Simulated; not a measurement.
# Single-point calculation of LiNbO

LiNbO (P6₃/mmc, 6 atoms in the cell), computed with DFT, PBE, plane waves, PAW, Ueff = 5 eV on Nb d, no spin polarisation.

The structure was made by a generator, so it may or may not be a known phase. Figures and captions count atoms from 1; the log counts them from 0 in places.

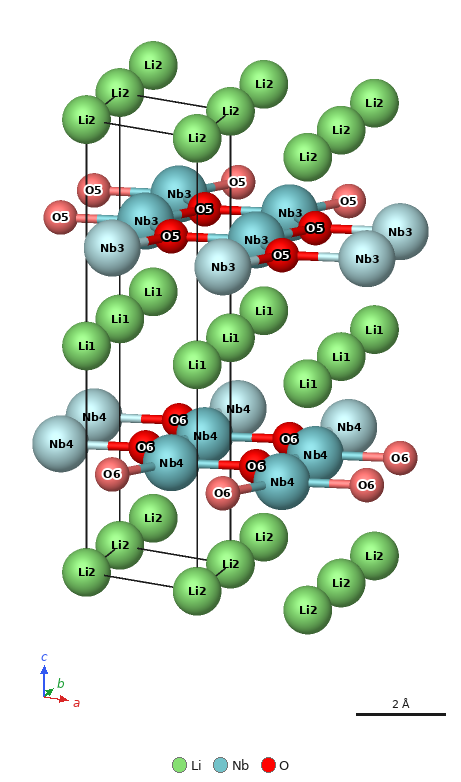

*The structure as given in the input (ball-and-stick view of the cell of the calculation, repeated 2 × 2 × 1, seen slightly off an axis; neighbours outside the cell are drawn fainter; atoms are numbered from 1 in the order of the input).*

## Summary

```tsv
quantity	value
outcome	converged
space group (tolerance 0.01 Å)	P6₃/mmc (194)
electrons treated	44
free energy	−10636.9703 eV
Fermi energy	8.310 eV
gap on the k-point mesh	none (metallic)
pressure	3.65 GPa
largest force (length of the vector)	under 0.001 eV/Å
hardware	1 thread of Intel Xeon @ 2.50GHz (Skylake/Cascade Lake), 32 GiB of memory available, shared host
wall time	29 s
peak memory	0.6 GiB
```

## Notes

Settings chosen away from the usual ones: hamiltonian.hubbard set to {"sites": [{"species": "Nb", "l": "d", "u_eff": 5.0}], "double_counting": "fll"}.

## Input
```yaml
crystal:
  lattice:
    - [3.4207674712, -2.7e-09, 0.0]
    - [-1.7103837333, 2.9624715319, 0.0]
    - [0.0, 0.0, 10.4541706169]
  atoms:
    - { symbol: Li, position: [0.0, 0.0, 0.5] }
    - { symbol: Li, position: [0.0, 0.0, 0.0] }
    - { symbol: Nb, position: [0.3333333333, 0.6666666667, 0.75] }
    - { symbol: Nb, position: [0.6666666667, 0.3333333333, 0.25] }
    - { symbol: O, position: [0.6666666667, 0.3333333333, 0.75] }
    - { symbol: O, position: [0.3333333333, 0.6666666667, 0.25] }
basis:
  ecutwfc: 420
kpoints:
  mp_grid: { grid: [12, 12, 4] }
hamiltonian:
  xc: pbe
  hubbard: { sites: [{ species: Nb, l: d, u_eff: 5.0 }], double_counting: fll }
scf:
  occupations: { method: gaussian, width: 0.1 }
output:
  forces: true
  eigenvalues: true
  stress: true
```

Launch command:
```bash
dft run input.yaml --threads 1 --pin off --max-ram 2560MiB --backend cpu --events-out ev --progress --plain --runs-dir out
```

## Output
```
Li: projections on atomic orbitals take those of the free atom 1s2 2s1, of charge +0.00 (hamiltonian.pseudopotentials.projection_atoms); the dataset's partial waves leave at most 8.9e-11 of an orbital's norm unspanned inside its sphere
Nb: projections on atomic orbitals take those of the free atom [Ar 3d10] 4s2 4p6 4d4 5s1, of charge +0.00 (hamiltonian.pseudopotentials.projection_atoms); the dataset's partial waves leave at most 4.9e-6 of an orbital's norm unspanned inside its sphere
O: projections on atomic orbitals take those of the free atom [He] 2s2 2p4, of charge +0.00 (hamiltonian.pseudopotentials.projection_atoms); the dataset's partial waves leave at most 1.9e-8 of an orbital's norm unspanned inside its sphere
Engine: dft, x86_64-unknown-linux-gnu
Pseudopotentials: kind: paw
Pseudopotential: Li, paw, valence charge 3, recommended cutoff 420 eV (normal), Li.paw
Pseudopotential: Nb, paw, valence charge 13, recommended cutoff 420 eV (normal), Nb.paw
Pseudopotential: O, paw, valence charge 6, recommended cutoff 420 eV (normal), O.paw
Functional definition: PBE
  parameter kappa = 0.804
  parameter beta = 0.06672455060314922
  exchange = pbe_x(kappa = kappa, mu = beta*pi^2/3)
  correlation = pbe_c(beta = beta)
Crystal: 6 atoms, lattice volume = 105.942 Å³
Basis set: ecut = 420 eV, 2051 PW (Γ), exchange–correlation on 48×48×144 points (8 copies of the dense FFT grid, shifted against one another)
Bands: 28, of which v1, the nominal top of the filled ones, is band 22 counted from 1 (21 counted from 0)
Symmetry: 24 space group operations
Space group: P63/mmc (ITA 194), of the structure as read, at distance tolerance 4.7e-5 Å
k-points: 57 of 576
Non-local potential: Li, projectors of the file, l = 0: 3, l = 1: 2, l = 2: 1
Non-local potential: Nb, projectors of the file, l = 0: 3, l = 1: 2, l = 2: 2, l = 3: 1
Non-local potential: O, projectors of the file, l = 0: 2, l = 1: 2, l = 2: 1
PAW form: soft (Blöchl's): semilocal exchange-correlation on the pseudo side does not see the compensation charge
PAW one-centre angular grid: Li, 110 points (default); XC on 64 Gauss nodes
PAW one-centre angular grid: Nb, 590 points (default); XC on 64 Gauss nodes
PAW one-centre angular grid: O, 110 points (default); XC on 64 Gauss nodes
Initial density: superposition of atomic densities (chi_scale 0.1, normalization cell, long waves of neutral atoms under a Hubbard term (reshape's long-wave potential 0.10 eV rms, cloud 2.30 Å wide))
Initial wavefunctions: pseudopotential atomic-orbital guess
Functional: x = pbe(κ = 0.804, μ = 0.2195149727645171), c = pbe(β = 0.06672455060314922)
SCF iter   1: F=—  HF=-10638.842620 eV  |F-HF|=—  |Δ(HF+E_count)|=         —  Δρ=6.22e-2  dr2=1.13e1  ethr=3.10e-3  ⟨swp⟩=5.5  Hψ=6893  notcnv=0
preconditioner: auto → Kerker (q_TF=auto, 2.357 Å⁻¹)  [metal: Δε(μ)=0.022 eV  Ē_g=5.670 eV  σ=0.100 eV  W_gap=0.12  n_scr=24 (ndim 8)  ℏωp=16.1 eV  f_vac=0.000  D(μ)=3.70/eV (n_scr^D=38)]
SCF iter   2: F=—  HF=-10637.432805 eV  |F-HF|=—  |Δ(HF+E_count)|=    1.41e0  Δρ=3.14e-2  dr2=3.38e0  ethr=3.10e-3  ⟨swp⟩=2.4  Hψ=2886  notcnv=0  defer=57
SCF iter   3: F=—  HF=-10637.062215 eV  |F-HF|=—  |Δ(HF+E_count)|=   3.71e-1  Δρ=2.45e-2  dr2=7.84e-1  ethr=3.10e-3  ⟨swp⟩=2.5  Hψ=2845  notcnv=0  defer=44
SCF iter   4: F=—  HF=-10636.966959 eV  |F-HF|=—  |Δ(HF+E_count)|=   9.53e-2  Δρ=1.08e-2  dr2=1.24e-1  ethr=1.78e-3  ⟨swp⟩=2.3  Hψ=2811  notcnv=0  defer=40
SCF iter   5: F=—  HF=-10636.957335 eV  |F-HF|=—  |Δ(HF+E_count)|=   9.62e-3  Δρ=3.71e-3  dr2=1.63e-2  ethr=2.82e-4  ⟨swp⟩=2.6  Hψ=2886  notcnv=0  defer=39
SCF iter   6: F=—  HF=-10636.961705 eV  |F-HF|=—  |Δ(HF+E_count)|=   4.37e-3  Δρ=1.33e-3  dr2=1.41e-3  ethr=3.71e-5  ⟨swp⟩=2.0  Hψ=2105  notcnv=0  defer=39
SCF iter   7: F=—  HF=-10636.965000 eV  |F-HF|=—  |Δ(HF+E_count)|=   3.30e-3  Δρ=9.90e-4  dr2=9.32e-4  ethr=3.21e-6  ⟨swp⟩=2.4  Hψ=2545  notcnv=0  defer=39
SCF iter   8: F=—  HF=-10636.968693 eV  |F-HF|=—  |Δ(HF+E_count)|=   3.69e-3  Δρ=6.80e-4  dr2=6.92e-4  ethr=2.12e-6  ⟨swp⟩=2.5  Hψ=2925  notcnv=0  defer=39
SCF iter   9: F=—  HF=-10636.970194 eV  |F-HF|=—  |Δ(HF+E_count)|=   1.50e-3  Δρ=3.99e-4  dr2=3.17e-4  ethr=1.57e-6  ⟨swp⟩=2.1  Hψ=2815  notcnv=0  defer=39
SCF iter  10: F=—  HF=-10636.970201 eV  |F-HF|=—  |Δ(HF+E_count)|=   6.18e-6  Δρ=2.15e-4  dr2=5.55e-5  ethr=7.21e-7  ⟨swp⟩=2.4  Hψ=2860  notcnv=0  defer=38
SCF iter  11: F=—  HF=-10636.970287 eV  |F-HF|=—  |Δ(HF+E_count)|=   8.66e-5  Δρ=9.53e-5  dr2=1.08e-5  ethr=1.26e-7  ⟨swp⟩=2.5  Hψ=3015  notcnv=0  defer=36
SCF iter  12: F=—  HF=-10636.970327 eV  |F-HF|=—  |Δ(HF+E_count)|=   3.94e-5  Δρ=3.61e-5  dr2=2.74e-6  ethr=2.44e-8  ⟨swp⟩=2.6  Hψ=2926  notcnv=0  defer=36
SCF iter  13: F=—  HF=-10636.970326 eV  |F-HF|=—  |Δ(HF+E_count)|=   1.94e-7  Δρ=1.52e-5  dr2=8.68e-7  ethr=6.24e-9  ⟨swp⟩=2.0  Hψ=1916  notcnv=0  defer=36
SCF iter  14: F=—  HF=-10636.970326 eV  |F-HF|=—  |Δ(HF+E_count)|=   1.18e-7  Δρ=6.77e-6  dr2=1.11e-7  ethr=1.97e-9  ⟨swp⟩=2.0  Hψ=1979  notcnv=0  defer=36
SCF iter  15: F=-10636.970326 eV  HF=-10636.970326 eV  |F-HF|=7.64e-10  |Δ(HF+E_count)|=   1.79e-8  Δρ=2.19e-6  dr2=5.83e-9  ethr=2.27e-10  ⟨swp⟩=6.9  Hψ=5318  notcnv=0
SCF 1 converged in 15 iterations: F = -10636.970326 eV  dr2 = 5.83e-9
  greatest PAW one-centre occupation: 1.000 electrons in one spin orbital (limit 2), on the Li atom at site 0 (counted from 0), in its partial waves of l = 0
```

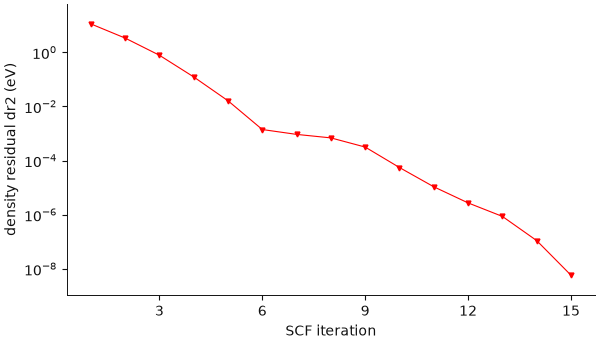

*Convergence of the self-consistent field: density residual dr2 against the SCF iteration.*

The residual falls at every step.

```
SCF converged after 15 iterations
Free energy (F): -10636.970326 eV
Harris-Foulkes:  -10636.970326 eV  (|F-HF|=7.64e-10)
Internal energy: -10636.945949 eV  (E = F + TS)
E sigma→0 (E₀):  -10636.958138 eV
Entropy (-TS):   -0.024377 eV (-4.063 meV/atom)
Fermi energy:    8.310480 eV
--- Per-component energies (eV) ---
  E_band       = -628.133485
  E_kinetic    = 1180.209866
  E_local      = -4251.147508  (includes V_loc(G=0)·N_el)
  E_nonlocal   = 269.331751
  E_hartree    = 1559.573326
  E_xc         = -515.413380
  E_vxc        = -635.580403  (∫ρ·V_xc dr)
  E_hubbard    = 10.524177  (on-site DFT+U / exact-exchange correction)
  E_vhub       = 1.852952  (the Hubbard potential's part of the band-sum identity)
  E_paw        = -6505.178496  (= ΣΔE_a)
  E_vpaw       = -311.950852  (= ΣTr[D̂ρ^β])
  E_aug_tail   = 0.004970  (compensation charges beyond the density's cutoff)
  E_ewald      = -2384.850656
  E_smearing   = -0.024377  (= −TS)
  E_closure    = -0.000000  (closes the sum)
  Σ components = -10636.970326   (vs F -10636.970326, Δ=0.00e0)
--- Forces (eV/Å), atoms counted from 1 ---
  atom   1  Li     0.00000000    -0.00000000     0.00000000
  atom   2  Li     0.00000000     0.00000000     0.00000000
  atom   3  Nb     0.00000000     0.00000000     0.00000000
  atom   4  Nb    -0.00000000     0.00000000     0.00000000
  atom   5  O     -0.00000000     0.00000000     0.00000000
  atom   6  O      0.00000000    -0.00000000     0.00000000
  max |Σ_I F_I| component: 6.48e-17 eV/Å
--- Stress (GPa, compression-positive) ---
        4.403261      -0.000000       0.000000
        0.000000       4.403261       0.000000
        0.000000       0.000000       2.157721
  P = ⅓ Tr σ = 3.6547 GPa (36.547 kbar)
--- Band table (eV; the first three rows and the last of 57) ---
  k-point 0: bands = ["-48.4924", "-48.4921", "-38.5871", "-38.5853", "-24.5975", "-24.5975", "-24.5975", "-24.5975", "-24.3145", "-24.3142", "-13.3443", "-13.3410", "-0.1687", "-0.1687", "-0.1680", "-0.1680", "1.7659", "1.9580", "4.2925", "5.8033", "7.1591", "8.0861", "8.1171", "9.7397", "9.7397", "9.7519", "9.7519", "10.1942"]
  k-point 1: bands = ["-48.4924", "-48.4922", "-38.5868", "-38.5856", "-24.5975", "-24.5975", "-24.5975", "-24.5975", "-24.3144", "-24.3142", "-13.3439", "-13.3416", "-0.1687", "-0.1687", "-0.1682", "-0.1682", "1.7891", "1.9241", "4.4411", "5.4164", "7.6703", "8.1008", "8.1100", "9.6432", "9.7415", "9.7415", "9.7501", "9.7501"]
  k-point 2: bands = ["-48.4923", "-48.4923", "-38.5862", "-38.5862", "-24.5975", "-24.5975", "-24.5975", "-24.5975", "-24.3143", "-24.3143", "-13.3428", "-13.3428", "-0.1684", "-0.1684", "-0.1684", "-0.1684", "1.8518", "1.8518", "4.8499", "4.8499", "8.0877", "8.0877", "8.6550", "8.6550", "9.7458", "9.7458", "9.7458", "9.7458"]
  k-point 56: bands = ["-48.4480", "-48.4480", "-38.5794", "-38.5794", "-25.1030", "-25.1030", "-24.8293", "-24.8293", "-24.2673", "-24.2673", "-12.1377", "-12.1377", "0.4453", "0.4453", "1.5695", "1.5695", "1.9807", "1.9807", "6.2839", "6.2839", "6.8406", "6.8406", "7.6281", "7.6281", "9.9201", "9.9201", "10.8073", "10.8073"]
Occupation matrices written to [file]
```

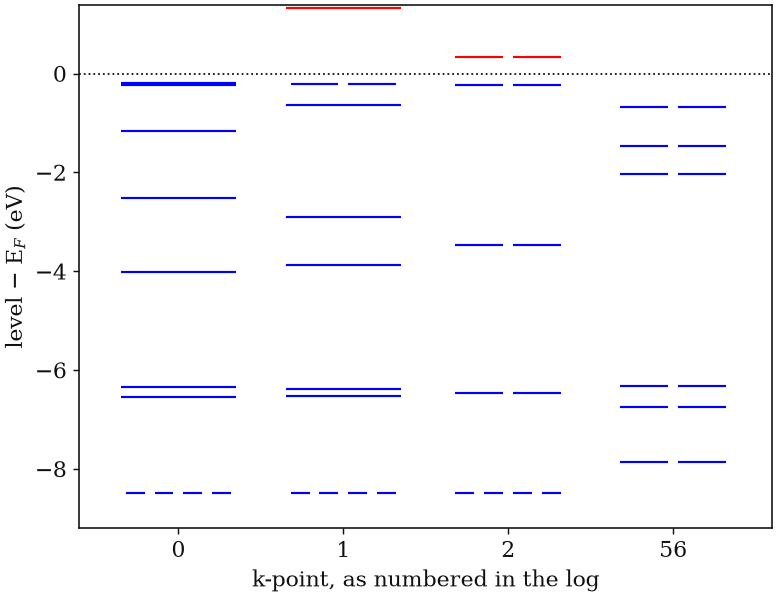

*Kohn–Sham levels near the Fermi level (dotted) at the few k-points that the log prints; levels within 0.02 eV of each other stand side by side.*

The system is metallic on the full mesh.
